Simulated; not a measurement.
Ga16SiAs15 (charge −1): geometry relaxation (part 1 of 2)

System: Ga16SiAs15 (defect cell, 32 atoms in the cell, total charge −1).
Method: DFT, LDA, plane waves, PAW, no spin polarisation.

The structure derives from a Materials Project entry. It belongs to a series of runs on one base structure; here: Si on a As site (c), charge -1, atoms relaxed at the host's cell.

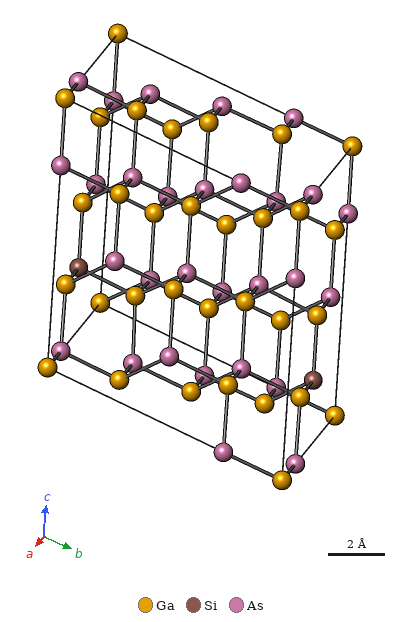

*The starting structure (ball-and-stick view of the cell of the calculation, seen slightly off an axis).*

Near neighbours in the crystal (not all of them lie inside the picture): Ga has 3 As at 2.41 to 2.52 Å and 1 Si at 2.32 to 2.39 Å; Ga has 4 As at 2.41 to 2.45 Å; Si has 4 Ga at 2.32 to 2.39 Å; As has 4 Ga at 2.41 to 2.52 Å.

**Summary**

```tsv
quantity	value
outcome	converged
electrons treated	438
free energy	−131521.3445 eV
Fermi energy	8.537 eV
gap on the k-point mesh	0.48 eV
final volume	703.74 Å³
largest force (length of the vector) at the end	0.006 eV/Å
hardware	4 threads of Intel Xeon @ 2.10GHz (Emerald Rapids), 189 GiB of memory available, shared host
wall time	30 s (CPU time 74 s)
peak memory	0.91 GiB
```

**Remarks**

Settings chosen away from the usual ones: Si on a As site (c), charge -1, atoms relaxed at the host's cell. These settings are looser than, or depart from, a standard set-up, so the numbers are not reference values for this system. The k-point mesh is coarse (a preliminary or cheap run), so energies and forces are approximate.

**The input**
```yaml
crystal:
  lattice:
    - [-5.603381592, 5.603381592, -5.603381592]
    - [5.603381592, -5.603381592, -5.603381592]
    - [-5.603381592, -5.603381592, 5.603381592]
  atoms:
    - { symbol: Ga, position: [0.2602669597, 0.7584444582, 0.0066297893] }
    - { symbol: Ga, position: [0.0011911575, 0.7513669096, 0.2498751638] }
    - { symbol: Ga, position: [0.7500557237, 0.7498558385, 0.4996087157] }
    - { symbol: Ga, position: [0.5002611995, 0.5000844108, 5.13854e-05] }
    - { symbol: Ga, position: [0.5002787441, 0.7505773243, 0.749614032] }
    - { symbol: Ga, position: [0.250541588, 0.5007332949, 0.2498636511] }
    - { symbol: Ga, position: [0.0005382956, 0.5006362047, 0.5003685817] }
    - { symbol: Ga, position: [0.7500421445, 0.2500963591, -0.0006387531] }
    - { symbol: Ga, position: [0.7502503289, 0.5000259776, 0.7495039267] }
    - { symbol: Ga, position: [0.5075261113, 0.244945941, 0.2513479321] }
    - { symbol: Ga, position: [0.2501592624, 0.2493478598, 0.498850799] }
    - { symbol: Ga, position: [0.0011857701, 0.0003879655, 0.0008804659] }
    - { symbol: Ga, position: [0.0005327093, 0.2508478095, 0.7501125462] }
    - { symbol: Ga, position: [0.7382047431, 0.0005528522, 0.246232902] }
    - { symbol: Ga, position: [0.5012586947, 0.001045414, 0.4935571067] }
    - { symbol: Ga, position: [0.2505593955, 0.0003929868, 0.7501908598] }
    - { symbol: Si, position: [0.4927440845, 0.0001254831, 0.2500065927] }
    - { symbol: As, position: [0.2496321462, 1.0003796388, 0.5003980998] }
    - { symbol: As, position: [0.9980009818, 1.0003666878, 0.7499463813] }
    - { symbol: As, position: [0.7485699057, 0.7515465167, 0.2498178429] }
    - { symbol: As, position: [0.7485755043, 1.0003459569, 1.0011106687] }
    - { symbol: As, position: [0.4987553301, 0.7507846867, 0.5003362819] }
    - { symbol: As, position: [0.248286217, 0.7499427621, 0.749823926] }
    - { symbol: As, position: [-0.0020274698, 0.5004368987, 0.2498587613] }
    - { symbol: As, position: [0.9990326119, 0.749842972, 0.9993256524] }
    - { symbol: As, position: [0.748254591, 0.5003541768, 0.4993614323] }
    - { symbol: As, position: [0.4979533014, 0.5002637252, 0.749745422] }
    - { symbol: As, position: [0.2495732889, 0.2509633102, 0.2498792563] }
    - { symbol: As, position: [0.2482681048, 0.5003245497, -0.0006108539] }
    - { symbol: As, position: [0.9973531395, 0.2491517983, 0.4986244296] }
    - { symbol: As, position: [0.7482970608, 0.2499272523, 0.7498853068] }
    - { symbol: As, position: [0.4987516813, 0.2508379872, 0.000291416] }
  host:
    lattice:
      - [0.0, 2.801690796, 2.801690796]
      - [2.801690796, 0.0, 2.801690796]
      - [2.801690796, 2.801690796, 0.0]
    atoms:
      - { symbol: Ga, position: [0.0, 0.0, 0.0] }
      - { symbol: As, position: [0.75, 0.75, 0.75] }
total_charge: -1
basis:
  ecutwfc: 420
  xc_grid: 2
kpoints:
  mp_grid: { grid: [1, 1, 1], shift: [0.0, 0.0, 0.0] }
hamiltonian:
  xc: lda
scf:
  occupations: { method: gaussian, width: 0.02 }
output:
  forces: true
  stress: false
  eigenvalues: true
  charged_corrections:
    defect_position: [0.5, 0.0, 0.25]
    epsilon: [[15.8256, 0.0, 0.0], [0.0, 15.8256, 0.0], [0.0, 0.0, 15.8256]]
relax:
  adjacent_minimum: "off"
  f_tol: 0.025
  max_steps: 45
```

Launch command:
```bash
dft run input.yaml --threads 4 --pin off --max-ram 8192MiB --backend cpu --events-out ev --progress --plain --runs-dir out
```

**The program's output**
```
Engine: dft, x86_64-unknown-linux-gnu
Pseudopotentials: kind: paw
Pseudopotential: Ga, paw, valence charge 13, recommended cutoff 420 eV (normal), Ga.paw
Pseudopotential: Si, paw, valence charge 4, recommended cutoff 420 eV (normal), Si.paw
Pseudopotential: As, paw, valence charge 15, recommended cutoff 420 eV (normal), As.paw
Functional definition: SPW92
  exchange = slater_x
  correlation = pw_c
Crystal: 32 atoms, lattice volume = 703.737 Å³
Basis set: ecut = 420 eV, 13811 PW (Γ), exchange–correlation on 144×144×144 points (8 copies of the dense FFT grid, shifted against one another)
Bands: 263, of which v1, the nominal top of the filled ones, is band 219 counted from 1 (218 counted from 0)
Symmetry: 1 space group operations
Space group: P1 (ITA 1), of the structure as read, at distance tolerance 8.9e-5 Å
k-points: 1
Non-local potential: Ga, projectors of the file, l = 0: 2, l = 1: 2, l = 2: 3, l = 3: 1
Non-local potential: Si, projectors of the file, l = 0: 2, l = 1: 2, l = 2: 2
Non-local potential: As, projectors of the file, l = 0: 2, l = 1: 2, l = 2: 3, l = 3: 1
PAW form: soft (Blöchl's): semilocal exchange-correlation on the pseudo side does not see the compensation charge
PAW frozen core: Ga, regenerated for the run's functional, and the local potential with it (the file was generated under x = pbe(κ = 0.804, μ = 0.2195149727645171), c = pbe(β = 0.06672455060314922))
PAW frozen core: Si, regenerated for the run's functional, and the local potential with it (the file was generated under x = pbe(κ = 0.804, μ = 0.2195149727645171), c = pbe(β = 0.06672455060314922))
PAW frozen core: As, regenerated for the run's functional, and the local potential with it (the file was generated under x = pbe(κ = 0.804, μ = 0.2195149727645171), c = pbe(β = 0.06672455060314922))
PAW one-centre angular grid: Ga, 590 points (default); XC on 64 Gauss nodes
PAW one-centre angular grid: Si, 110 points (default); XC on 64 Gauss nodes
PAW one-centre angular grid: As, 590 points (default); XC on 64 Gauss nodes
Initial density: superposition of atomic densities (neutral atoms scaled as one to the charged cell's electrons: chi_scale 0, normalization atom), corrected by the library's trained network
Initial wavefunctions: pseudopotential atomic-orbital guess
Functional: x = slater, c = lda
SCF iter   1: F=—  HF=-131521.469666 eV  |F-HF|=—  |Δ(HF+E_count)|=         —  Δρ=1.08e-2  dr2=4.19e-1  ethr=1.77e-3  ⟨swp⟩=6.0  Hψ=1007  notcnv=0
preconditioner: auto → Resta (q_TF=auto, 2.521 Å⁻¹)  ε∞=3.7  [insulator: Δε(μ)=0.371 eV  Ē_g=14.403 eV  σ=0.020 eV  W_gap=1.00  n_scr=200 (ndim 8)  ℏωp=23.8 eV  f_vac=0.075  D(μ)=0.00/eV (n_scr^D=0)  ε∞_Penn≈3.7]
SCF iter   2: F=—  HF=-131521.290497 eV  |F-HF|=—  |Δ(HF+E_count)|=   1.79e-1  Δρ=3.24e-3  dr2=3.36e-2  ethr=9.55e-5  ⟨swp⟩=2.0  Hψ=454  notcnv=0  defer=37
SCF iter   3: F=—  HF=-131521.267985 eV  |F-HF|=—  |Δ(HF+E_count)|=   2.25e-2  Δρ=1.87e-3  dr2=1.24e-2  ethr=7.67e-6  ⟨swp⟩=2.0  Hψ=377  notcnv=0  defer=37
SCF iter   4: F=—  HF=-131521.265119 eV  |F-HF|=—  |Δ(HF+E_count)|=   2.87e-3  Δρ=3.70e-4  dr2=6.22e-4  ethr=2.84e-6  ⟨swp⟩=2.0  Hψ=377  notcnv=0  defer=37
SCF iter   5: F=—  HF=-131521.265737 eV  |F-HF|=—  |Δ(HF+E_count)|=   6.17e-4  Δρ=1.37e-4  dr2=1.00e-4  ethr=1.42e-7  ⟨swp⟩=2.0  Hψ=445  notcnv=0  defer=37
SCF iter   6: F=-131521.265742 eV  HF=-131521.265749 eV  |F-HF|=7.19e-6  |Δ(HF+E_count)|=   1.23e-5  Δρ=2.82e-5  dr2=8.69e-6  ethr=3.57e-9  ⟨swp⟩=10.0  Hψ=1384  notcnv=0
SCF 1 converged in 6 iterations: F = -131521.265742 eV  dr2 = 8.69e-6
  greatest PAW one-centre occupation: 0.999 electrons in one spin orbital (limit 2), on the As atom at site 27 (counted from 0), in its partial waves of l = 2
relax step   1: F+E_penalty+E_count = -131521.26574189 eV  Δ(F+E_penalty+E_count) = +0.000e0 eV  max|allowed force component| = 4.241e-1 eV/Å  Δτ_max = 0.0000 Å  (6 SCF iters, dr2 threshold 1.56e-5 eV, accepted)
Initial density: handed on by an earlier stage of this run
Initial wavefunctions: those handed on with the density
iter 1 solved again at ethr=1.46e-6 eV; its pass at ethr=3.10e-3 eV (dr2=6.38e-3 eV) is discarded
SCF iter   1: F=—  HF=-131521.339712 eV  |F-HF|=—  |Δ(HF+E_count)|=         —  Δρ=1.38e-3  dr2=6.53e-3  ethr=1.46e-6  ⟨swp⟩=2.0  Hψ=694  notcnv=0  defer=37
preconditioner: auto → Resta (q_TF=auto, 2.521 Å⁻¹)  ε∞=3.6  [insulator: Δε(μ)=0.447 eV  Ē_g=14.637 eV  σ=0.020 eV  W_gap=1.00  n_scr=200 (ndim 8)  ℏωp=23.8 eV  f_vac=0.068  D(μ)=0.00/eV (n_scr^D=0)  ε∞_Penn≈3.6]
SCF iter   2: F=—  HF=-131521.338334 eV  |F-HF|=—  |Δ(HF+E_count)|=   1.38e-3  Δρ=7.11e-4  dr2=1.73e-3  ethr=1.46e-6  ⟨swp⟩=2.0  Hψ=310  notcnv=0  defer=37
SCF iter   3: F=—  HF=-131521.337994 eV  |F-HF|=—  |Δ(HF+E_count)|=   3.40e-4  Δρ=8.83e-5  dr2=6.25e-5  ethr=3.94e-7  ⟨swp⟩=3.0  Hψ=373  notcnv=0  defer=37
SCF iter   4: F=—  HF=-131521.337983 eV  |F-HF|=—  |Δ(HF+E_count)|=   1.07e-5  Δρ=4.55e-5  dr2=1.28e-5  ethr=2.57e-9  ⟨swp⟩=11.0  Hψ=1603  notcnv=0
SCF iter   5: F=-131521.337974 eV  HF=-131521.337975 eV  |F-HF|=3.38e-7  |Δ(HF+E_count)|=   8.43e-6  Δρ=1.26e-5  dr2=1.37e-6  ethr=2.57e-9  ⟨swp⟩=7.0  Hψ=1053  notcnv=0
SCF 2 converged in 5 iterations: F = -131521.337974 eV  dr2 = 1.37e-6
relax step   2: F+E_penalty+E_count = -131521.33797419 eV  Δ(F+E_penalty+E_count) = -7.223e-2 eV  max|allowed force component| = 1.081e-1 eV/Å  Δτ_max = 0.0428 Å  (5 SCF iters, dr2 threshold 1.12e-5 eV, accepted)
SCF iter   1: F=—  HF=-131521.344757 eV  |F-HF|=—  |Δ(HF+E_count)|=         —  Δρ=8.71e-4  dr2=2.49e-3  ethr=5.79e-6  ⟨swp⟩=3.0  Hψ=410  notcnv=0  defer=37
preconditioner: auto → Resta (q_TF=auto, 2.521 Å⁻¹)  ε∞=3.6  [insulator: Δε(μ)=0.475 eV  Ē_g=14.635 eV  σ=0.020 eV  W_gap=1.00  n_scr=200 (ndim 8)  ℏωp=23.8 eV  f_vac=0.068  D(μ)=0.00/eV (n_scr^D=0)  ε∞_Penn≈3.6]
SCF iter   2: F=—  HF=-131521.344295 eV  |F-HF|=—  |Δ(HF+E_count)|=   4.62e-4  Δρ=4.51e-4  dr2=6.34e-4  ethr=5.68e-7  ⟨swp⟩=2.0  Hψ=304  notcnv=0  defer=37
SCF iter   3: F=—  HF=-131521.344455 eV  |F-HF|=—  |Δ(HF+E_count)|=   1.60e-4  Δρ=4.82e-5  dr2=1.62e-5  ethr=1.45e-7  ⟨swp⟩=2.0  Hψ=310  notcnv=0  defer=37
SCF iter   4: F=—  HF=-131521.344453 eV  |F-HF|=—  |Δ(HF+E_count)|=   1.06e-6  Δρ=2.36e-5  dr2=3.13e-6  ethr=3.70e-9  ⟨swp⟩=2.0  Hψ=439  notcnv=0  defer=37
SCF iter   5: F=-131521.344451 eV  HF=-131521.344451 eV  |F-HF|=8.09e-8  |Δ(HF+E_count)|=   2.49e-6  Δρ=6.69e-6  dr2=3.02e-7  ethr=1.67e-10  ⟨swp⟩=11.0  Hψ=1265  notcnv=0
SCF 3 converged in 5 iterations: F = -131521.344451 eV  dr2 = 3.02e-7
relax step   3: F+E_penalty+E_count = -131521.34445091 eV  Δ(F+E_penalty+E_count) = -6.477e-3 eV  max|allowed force component| = 5.424e-3 eV/Å  Δτ_max = 0.0231 Å  (5 SCF iters, dr2 threshold 7.31e-7 eV, accepted)
iter 1 solved again at ethr=6.90e-11 eV; its pass at ethr=3.10e-3 eV (dr2=3.02e-7 eV) is discarded
SCF iter   1: F=—  HF=-131521.344451 eV  |F-HF|=—  |Δ(HF+E_count)|=         —  Δρ=6.69e-6  dr2=3.02e-7  ethr=6.90e-11  ⟨swp⟩=1.0  Hψ=614  notcnv=0
preconditioner: auto → Resta (q_TF=auto, 2.521 Å⁻¹)  ε∞=3.6  [insulator: Δε(μ)=0.475 eV  Ē_g=14.633 eV  σ=0.020 eV  W_gap=1.00  n_scr=200 (ndim 8)  ℏωp=23.8 eV  f_vac=0.068  D(μ)=0.00/eV (n_scr^D=0)  ε∞_Penn≈3.6]
SCF iter   2: F=—  HF=-131521.344451 eV  |F-HF|=—  |Δ(HF+E_count)|=   1.42e-8  Δρ=3.87e-6  dr2=1.13e-7  ethr=6.90e-11  ⟨swp⟩=2.0  Hψ=370  notcnv=0
SCF iter   3: F=-131521.344451 eV  HF=-131521.344451 eV  |F-HF|=8.41e-9  |Δ(HF+E_count)|=   2.03e-8  Δρ=1.85e-6  dr2=2.82e-8  ethr=2.28e-11  ⟨swp⟩=4.0  Hψ=814  notcnv=0
SCF 4 converged in 3 iterations: F = -131521.344451 eV  dr2 = 2.82e-8
relax step   4: F+E_penalty+E_count = -131521.34445099 eV  Δ(F+E_penalty+E_count) = -7.881e-8 eV  max|allowed force component| = 5.411e-3 eV/Å  Δτ_max = 0.0000 Å  (3 SCF iters, accepted)
```

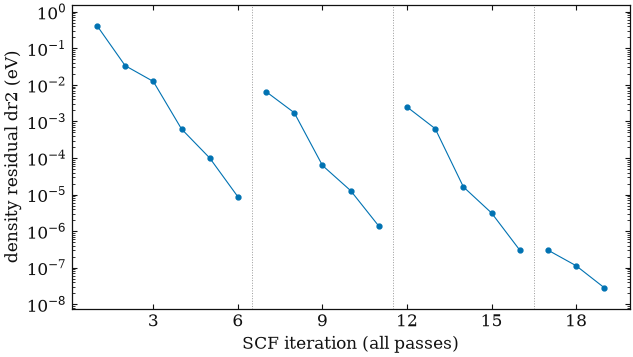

*Convergence of the self-consistent field: density residual dr2 against the SCF iteration. The dotted lines part the SCF passes of the relaxation: geometry steps, rejected trials and re-solves on a re-selected basis.*

The passes take 6, 5, 5 and 3 iterations.

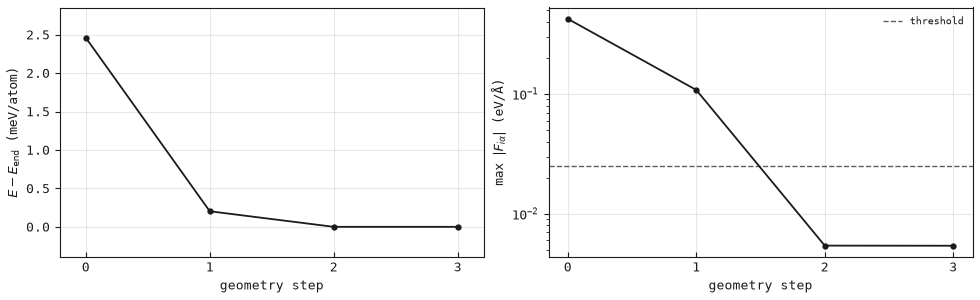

*Progress of the relaxation, step by step (the first geometry is step 0 here and step 1 in the log).*

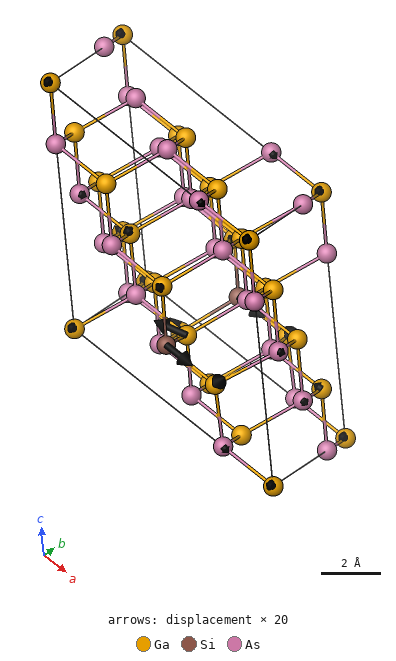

*The starting structure with the displacements as black arrows, magnified 20 times (ball-and-stick view of the cell of the calculation, seen slightly off an axis).*

The atom that moves furthest is Ga10 (0.066 Å). By element the largest moves are Ga 0.066 Å, Si 0.064 Å, As 0.015 Å. The cell stays as it was. Among the contacts that change: Ga10–As28 2.519 → 2.448 Å, Ga14–Si17 2.393 → 2.348 Å, Ga10–As26 2.410 → 2.448 Å, Ga1–As25 2.485 → 2.448 Å. Among the angles that change: Ga10–Si17–Ga14 105.8° → 109.4°, Si17–Ga10–As28 107.7° → 111.2°, Ga1–Si17–Ga14 106.8° → 109.4°. Over 3 geometry steps the energy falls by 2.5 meV per atom. Largest force component: 0.42 eV/Å at the start, 0.0054 eV/Å at the end. (Atoms are counted from 1 in the order of the input.)

```
SCF converged after 3 iterations
Free energy (F): -131521.344451 eV
Harris-Foulkes:  -131521.344451 eV  (|F-HF|=8.41e-9)
Internal energy: -131521.344451 eV  (E = F + TS)
E sigma→0 (E₀):  -131521.344451 eV
Fermi energy:    8.536890 eV
--- Per-component energies (eV) ---
  E_band       = -4782.892462
  E_kinetic    = 3493.692136
  E_local      = -61244.828565  (includes V_loc(G=0)·N_el)
  E_nonlocal   = -3116.918700
  E_hartree    = 30764.487991
  E_xc         = -2356.321272
  E_vxc        = -2200.280467  (∫ρ·V_xc dr)
  E_paw        = -57410.375025  (= ΣΔE_a)
  E_vpaw       = -3243.531178  (= ΣTr[D̂ρ^β])
  E_aug_tail   = -0.001722  (compensation charges beyond the density's cutoff)
  E_ewald      = -41709.947753
  E_core_change = 58.868460  (= ΣΔE_core)
  E_smearing   = -0.000000  (= −TS)
  E_closure    = -0.000000  (closes the sum)
  E_deformation_potential = -14.409900  (in the stress; not in F)
  Σ components = -131521.344451   (vs F -131521.344451, Δ=0.00e0)
--- Forces (eV/Å), atoms counted from 1 ---
  atom   1  Ga    -0.00290080    -0.00377739    -0.00221307
  atom   2  Ga     0.00130818    -0.00073492     0.00168172
  atom   3  Ga    -0.00055425    -0.00026142     0.00034652
  atom   4  Ga     0.00063412     0.00060878     0.00024692
  atom   5  Ga     0.00105574     0.00029928     0.00079758
  atom   6  Ga    -0.00037525     0.00006798    -0.00011468
  atom   7  Ga     0.00098329    -0.00102622    -0.00089063
  atom   8  Ga     0.00049181    -0.00036846    -0.00076854
  atom   9  Ga    -0.00038378    -0.00019124    -0.00086289
  atom  10  Ga    -0.00049118     0.00113780     0.00540947
  atom  11  Ga     0.00052838    -0.00118064     0.00081591
  atom  12  Ga     0.00120021    -0.00064389     0.00064185
  atom  13  Ga    -0.00007337    -0.00071992     0.00073185
  atom  14  Ga     0.00129966    -0.00314364     0.00253355
  atom  15  Ga     0.00395673     0.00305740    -0.00303372
  atom  16  Ga    -0.00002568     0.00031481    -0.00088718
  atom  17  Si    -0.00178054     0.00190808    -0.00197478
  atom  18  As    -0.00366595    -0.00054444     0.00095130
  atom  19  As    -0.00112978     0.00181874    -0.00055383
  atom  20  As    -0.00000953    -0.00026473    -0.00398059
  atom  21  As    -0.00416097    -0.00027908     0.00015451
  atom  22  As    -0.00113126    -0.00409896    -0.00056062
  atom  23  As     0.00073520    -0.00010241     0.00466630
  atom  24  As    -0.00114908     0.00139723    -0.00196598
  atom  25  As     0.00070143     0.00378579     0.00020124
  atom  26  As     0.00405546     0.00053795    -0.00045305
  atom  27  As    -0.00151501     0.00182378    -0.00106093
  atom  28  As     0.00019248    -0.00117697    -0.00277678
  atom  29  As     0.00377645     0.00119738    -0.00030364
  atom  30  As     0.00016259     0.00450109    -0.00059566
  atom  31  As    -0.00052052    -0.00036883     0.00445483
  atom  32  As    -0.00125998    -0.00352446    -0.00069298
  max |Σ_I F_I| component: 5.60e-5 eV/Å
```
